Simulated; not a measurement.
# Sc_Si (−1) in a 72-atom cell of SiO2 (P3_121), part 2 of 2

How does the lattice of SiO2 (P3_121) respond to Sc_Si at charge −1, and which states lie at the filling edge? The model is a cell of 72 host atoms with 1 Si taken out and 1 Sc put in.

Plane-wave PAW DFT, r2SCAN; relaxation and single points of a defect supercell at fixed charge in a uniform background.

So far: Starting point; Relaxing the atoms, r2SCAN.

### Step 2. Relaxing the atoms, r2SCAN (continued)

Level of this step: plane-wave PAW DFT, r2SCAN; relaxation of all atoms of a defect supercell at fixed charge in a uniform background; PAW set soft_1.

Step by step:

```tsv
step	energy less that of the first step (eV)	largest force component (eV/Å)
1	0.0000	16.1216
2	-8.3449	5.9175
3	-11.0943	1.0013
4	-11.6874	0.3578
5	-11.7559	0.1119
6	-11.7660	0.0224
7	-11.7667	0.0177
```

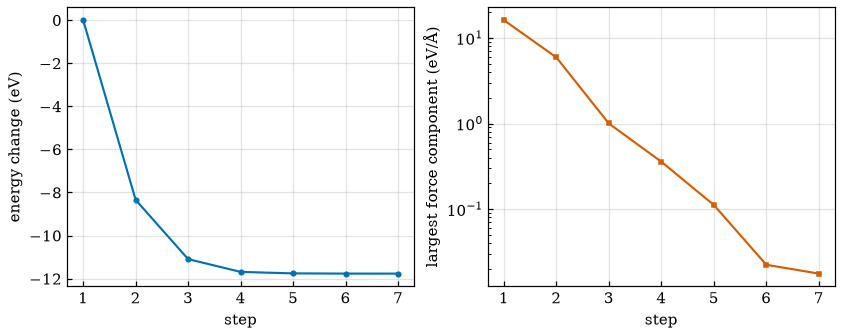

Energy and largest force along the relaxation.

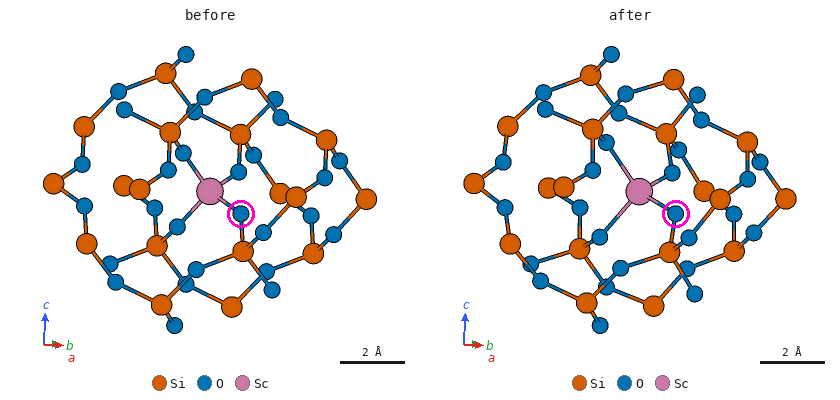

Before and after: the atoms that start within 5 Å of the centre. O9, which moves most, is ringed if it is among them.

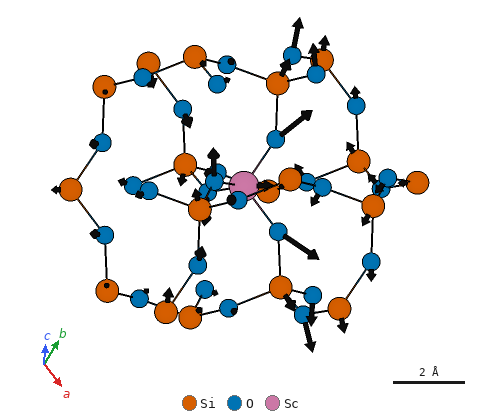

Displacements in the relaxation from the typed sites near the centre, exaggerated, the mean shift taken out; the longest in the cell stands for 0.47 Å.

The atoms that moved most (Å, from the sites as typed, ahead of the random displacement, the mean shift of all atoms taken out):

```tsv
atom	dx	dy	dz	length
O9	0.450	0.139	0.018	0.471
O14	-0.102	0.459	-0.017	0.470
O16	-0.115	0.045	0.332	0.354
O4	0.098	-0.078	-0.330	0.353
O40	0.272	-0.074	-0.167	0.327
O34	-0.200	0.197	0.165	0.325
O35	-0.187	0.086	0.136	0.247
O42	0.167	-0.118	-0.136	0.246
```

The largest force component ends at 0.0177 eV/Å, within the tolerance of 0.02 eV/Å. The energy fell by 11.77 eV, counted from the randomly displaced start.

Neighbours of Sc10 at the end:

```tsv
atom	distance (Å)
O9	1.931
O14	1.931
O4	1.946
O16	1.946
Si12	3.180
Si2	3.181
Si30	3.195
Si38	3.195
```

### Step 3. Single point

Defect states can disperse in a cell of this size, so the energy is taken again at a 2×2×2 shifted mesh, on the relaxed structure. This run also reports how far each state near the gap is spread.

The sampling is now a 2×2×2 shifted mesh.

qm1.point/input.yaml reads:

```yaml
crystal:
  checkpoint: "../qm1.relax.run"
  host: checkpoint
total_charge: -1
basis:
  ecutwfc: 500
  xc_grid: 2
hamiltonian:
  xc: r2scan
  pseudopotentials: { kind: paw, paw: { folder: soft_1 } }
kpoints:
  mp_grid: { grid: [2, 2, 2], shift: [0.5, 0.5, 0.5] }
scf:
  occupations: { method: fermi_dirac, width: 0.01 }
  max_iter: 80
output:
  forces: true
  eigenvalues: true
  charged_corrections:
    epsilon: [2.49, 2.49, 2.52]
    static_epsilon: [4.64, 4.64, 4.86]
    defect_position: [0.265514, 0.265514, 0.5]
  eigenstates: { localisation: true }
  populations: true
  band_densities: [{ bands: [v1, v1] }, { bands: [c1, c1] }]
  write_density: true
  write_potential: true
  volumetric_format: npy
  elf: true
checkpoint:
  read: "../qm1.relax.run"
  write: "../qm1.point.run"
  compress: false
  write_wavefunctions: false
  write_every: 100000
```

Command:

```bash
$ dft run input.yaml --threads 4 --pin off --max-ram 7536MiB --backend cpu --events-out ev --progress --plain --runs-dir out
```

Numbers of over 12 decimals in the logs are rounded to 6 here.

The log of the run:

```text
[...]
crystal.checkpoint: the structure is that of <dir>, a `relax` run, at its step 7: its result, under r2scan at a charge of -1 e; 72 atoms read, 0 with a starting moment; crystal.structure_sha256 for this input is
[...]
Crystal: 72 atoms, lattice volume = 908.797 Å³
Basis set: ecut = 500 eV, 23025 PW (Γ), exchange–correlation on 144×144×160 points (8 copies of the dense FFT grid, shifted against one another)
Bands: 268, of which v1, the nominal top of the filled ones, is band 196 counted from 1 (195 counted from 0)
Symmetry: 1 space group operations
[...]
k-points: 4 of 8 (time reversal used)
[...]
Stability of the state it starts from, as read at its close in the unpolarized treatment: not read negative (Ritz values of 1 − χ₀K, real part plus size of imaginary part, from 0.95 to 1.2, by its mixing steps under no symmetry)
[...]
SCF iter   4: F=-44218.705975 eV  HF=-44218.705975 eV  |F-HF|=8.19e-9  |Δ(HF+E_count)|=   2.35e-8  Δρ=2.24e-6  dr2=4.32e-8  dr2_τ=2.71e-9  ethr=2.55e-11  ⟨swp⟩=11.5  Hψ=8468  notcnv=0
SCF 1 converged in 4 iterations: F = -44218.705975 eV  dr2 = 4.32e-8
[...]
SCF converged after 4 iterations
Free energy (F): -44218.705975 eV
[...]
Internal energy: -44218.705975 eV  (E = F + TS)
E sigma→0 (E₀):  -44218.705975 eV
Fermi energy:    5.906902 eV
[...]
--- Forces (eV/Å), atoms counted from 1 ---
  atom   1  Si     0.00044034     0.00136482    -0.00003974
  atom   2  Si    -0.00029932    -0.00841735    -0.00111910
  [... 1 atom left out ...]
  atom   4  O      0.00710757     0.00040083     0.00789572
  [... 4 atoms left out ...]
  atom   9  O      0.00905652    -0.00379687    -0.00631979
  atom  10  Sc    -0.01141196    -0.01995936     0.00085610
  [... 1 atom left out ...]
  atom  12  Si    -0.00674990    -0.00384212     0.00118705
  [... 1 atom left out ...]
  atom  14  O     -0.00678827     0.00581271     0.00424106
  [... 1 atom left out ...]
  atom  16  O     -0.00283221     0.00681892    -0.01211512
  [... 13 atoms left out ...]
  atom  30  Si     0.00050094    -0.00551274    -0.00086356
  [... 1 atom left out ...]
  atom  32  O      0.00058428     0.00080446    -0.00179470
  [... 5 atoms left out ...]
  atom  38  Si    -0.00443745     0.00017584     0.00374508
  [... 34 atoms left out ...]
  max |Σ_I F_I| component: 1.56e-3 eV/Å
[...]
F Makov-Payne    = n/a  (the rows are of the electrons' constant alone; dft place-levels tells what screens the charge)
[...]
--- Band table (eV) ---
[...]
[... further k-points left out ...]
--- Löwdin populations: 72 sites ---
  site symbol       q [e]
     0     Si      2.2036
     1     Si      2.2549
  [... 1 atom left out ...]
     3      O      6.7914
  [... 4 atoms left out ...]
     8      O      6.7885
     9     Sc      9.7318
  [... 1 atom left out ...]
    11     Si      2.2550
  [... 1 atom left out ...]
    13      O      6.7884
  [... 1 atom left out ...]
    15      O      6.7914
  [... 13 atoms left out ...]
    29     Si      2.2533
  [... 1 atom left out ...]
    31      O      6.7991
  [... 5 atoms left out ...]
    37     Si      2.2533
  [... 34 atoms left out ...]
  spilling = 0.013170 (of n_electrons = 392.000000)
--- Band densities, each state counted as filled ---
  window                                       electrons  max residual (eV)  cut levels
  bands: [v1, v1]                               2.000000             1.4e-9           0
  bands: [c1, c1]                               2.000000             8.1e-5           0
```

Run time: 1.8 min. Hardware: 4 threads of Arm Neoverse V1, shared host; peak memory 5.3 GiB; 7.3 min of CPU time.

Under r2SCAN at a 2×2×2 shifted mesh the largest force component on this structure is 0.02 eV/Å.

From eigenstates.tsv, first k-point; energies on the run's zero. The participation number counts the atoms that a state is spread over, of 72; bands count from 0.

```tsv
spin	band	energy (eV)	occupation	participation	largest share on	share
both	190	2.233	2.00	10.7	O16	0.19
both	191	2.317	2.00	10.0	O4	0.17
both	192	2.329	2.00	10.4	O14	0.17
both	193	2.496	2.00	7.6	O14	0.27
both	194	2.510	2.00	6.7	O9	0.30
both	195	2.692	2.00	6.1	O4	0.26
both	196	9.549	0.00	65.7	O61	0.02
both	197	10.005	0.00	1.9	Sc10	0.72
both	198	10.084	0.00	1.8	Sc10	0.74
both	199	10.255	0.00	50.2	Sc10	0.07
both	200	10.296	0.00	47.5	Sc10	0.06
```

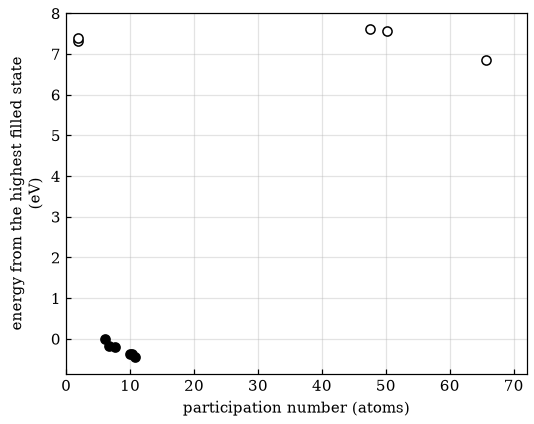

States next to the filling edge at the first k-point: energy against spread. Filled marks are occupied, open marks empty.

Under r2SCAN at the first k-point of a 2×2×2 shifted mesh, the highest filled state is spread over 6 of 72 atoms, and the lowest empty one, 6.86 eV above it, is spread over 66 of 72 atoms.

Löwdin populations of the atoms near the centre, and their excess over far atoms of the same element, which can also hold differences between inequivalent host sites (the log counts sites from 0):

```tsv
atom	distance from the centre (Å)	electrons	excess
Sc10	0.19	9.732	-
O16	1.84	6.791	-0.004
O4	1.85	6.791	-0.004
O14	2.04	6.788	-0.007
O9	2.05	6.788	-0.007
Si12	3.08	2.255	0.049
Si2	3.09	2.255	0.049
Si30	3.25	2.253	0.047
```

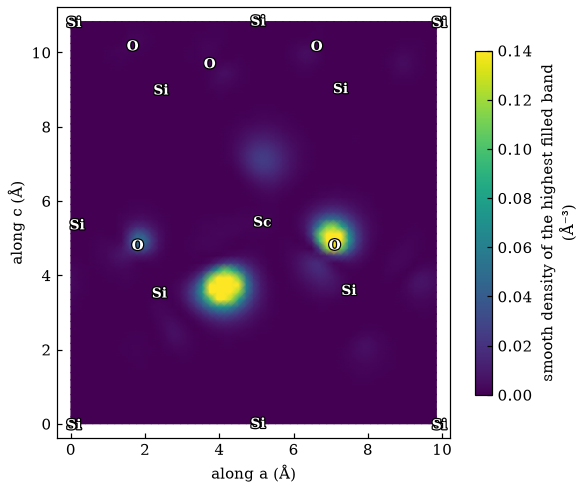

Smooth density of the highest filled band in the ac plane at fractional y = 0.266, through the centre, with atoms of Si and O and Sc within 0.45 Å of it.

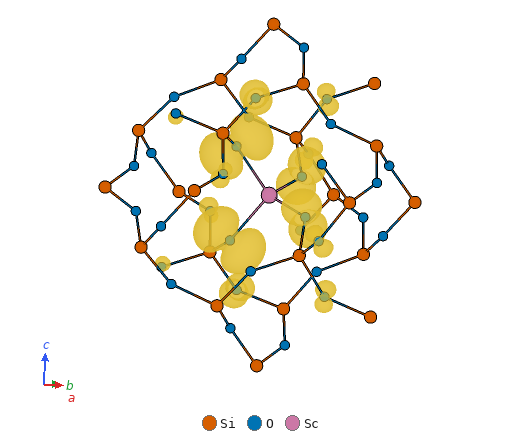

Surface of smooth density of the highest filled band = 0.026 Å⁻³, which holds about 70 % of the integral of its size. Atoms within 5.5 Å of the centre are drawn.

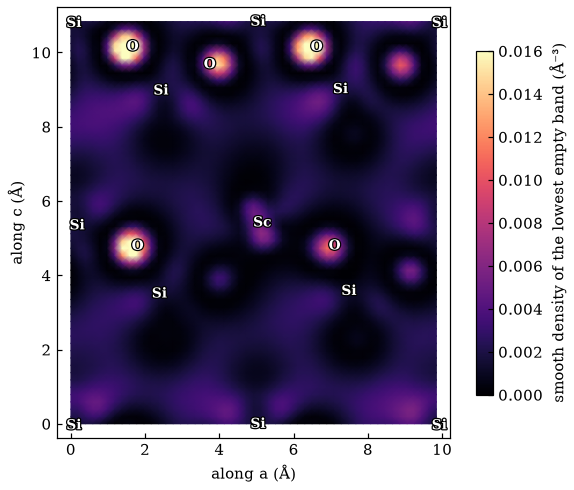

Smooth density of the lowest empty band in the ac plane at fractional y = 0.266, through the centre, with atoms of Si and O and Sc within 0.45 Å of it.

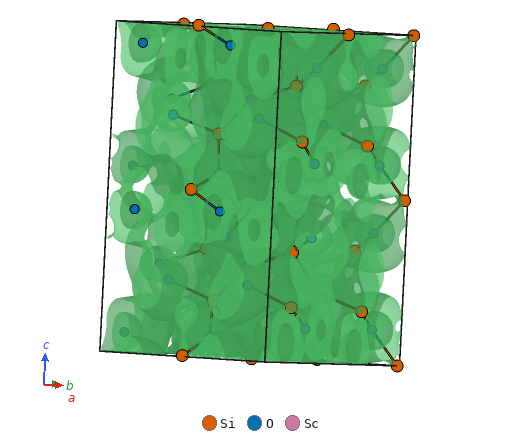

Surface of smooth density of the lowest empty band = 0.0021 Å⁻³, which holds about 70 % of the integral of its size. Bonds to atoms that aren't drawn are left out.

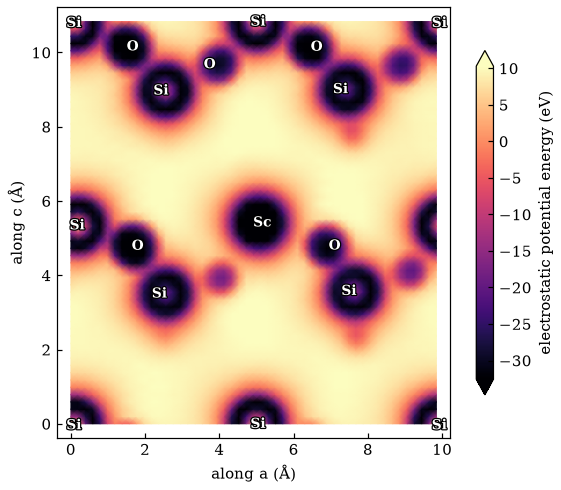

Electrostatic potential energy in the ac plane at fractional y = 0.266, through the centre, with atoms of Si and O and Sc within 0.45 Å of it. With pseudopotentials it is smooth inside the atoms' cores, unlike the true potential.

From the caveats of place-levels on the r2SCAN run of this state at a 2×2×2 shifted mesh, each cut to its opening words:

- charge −1: it parts from the run at its places by a charge that spreads by about 2.3 Å along one vector (1.9 Å or more is wide), by its potential at epsilon [2.49, 2.49, [...]
- charge −1: its alignment with the host at atomic sites is doubtful: the mean over the far sites moves by -0.0522 eV from their farther parts to their nearer, more than [...]
- charge −1: its displacements don't fall off away from the defect: farther atoms stand 0.083 Å off the host's places

### Step 4. What came out

* charge: −1
* total moment: none, the run has no spin polarisation
* energy gained in the first finished relaxation of this state as set up: 11.77 eV, from the randomly displaced start
* largest displacement from the ideal sites: 0.47 Å
* neighbours of Sc10: O 1.93, O 1.93, O 1.95, O 1.95, Si 3.18, Si 3.18, Si 3.19, Si 3.20 Å
* move of Sc10 off its site: 0.19 Å
* highest filled state at the first k-point: spread over 6 of 72 atoms
* lowest empty state at the first k-point: 6.86 eV above it, spread over 66 of 72 atoms

**Reading.** At charge −1 the cell relaxes by 11.77 eV from its start (a figure that depends in part on that start) in its first finished relaxation; after the last one (r2SCAN) atoms stand up to 0.47 Å from the ideal sites; at the first k-point the highest filled state is spread over 6 of 72 atoms and the lowest empty one lies 6.86 eV above it. place-levels (r2SCAN) holds charge −1 at 0 μB, and puts (−1/−2) at 6.65 eV (with band filling) above the valence top, with a gap of 6.60 eV. The energy fell by 11.767 eV from the randomly displaced start; against the sites as typed, O9 ends farthest off, by 0.47 Å, once the mean shift is taken out. Against a neutral run at the same places, place-levels reads the difference in charge as wide (2.32 Å where it is widest against the cell, wide from 1.88 Å); the carrier so read can be that of either run. Keep in mind: r2SCAN makes the gap too small and tends to spread out bound carriers.

[Logs are printed without paths, hosts, clocks, repeated set-up lines and the standing remarks that a program may print on its own settings, such as how far it seeks lower states.]

[Hosts, paths, dates, database ids (printed as entryN), source tags and the programs' standing remarks are cut or masked in the printed files.]

[A defect's name tells the site on which it was built; relaxed atoms can leave that site.]

[For some hosts the program warned that the k-mesh of the response run may be too coarse for force constants and the static dielectric constant; such warnings are not shown here.]
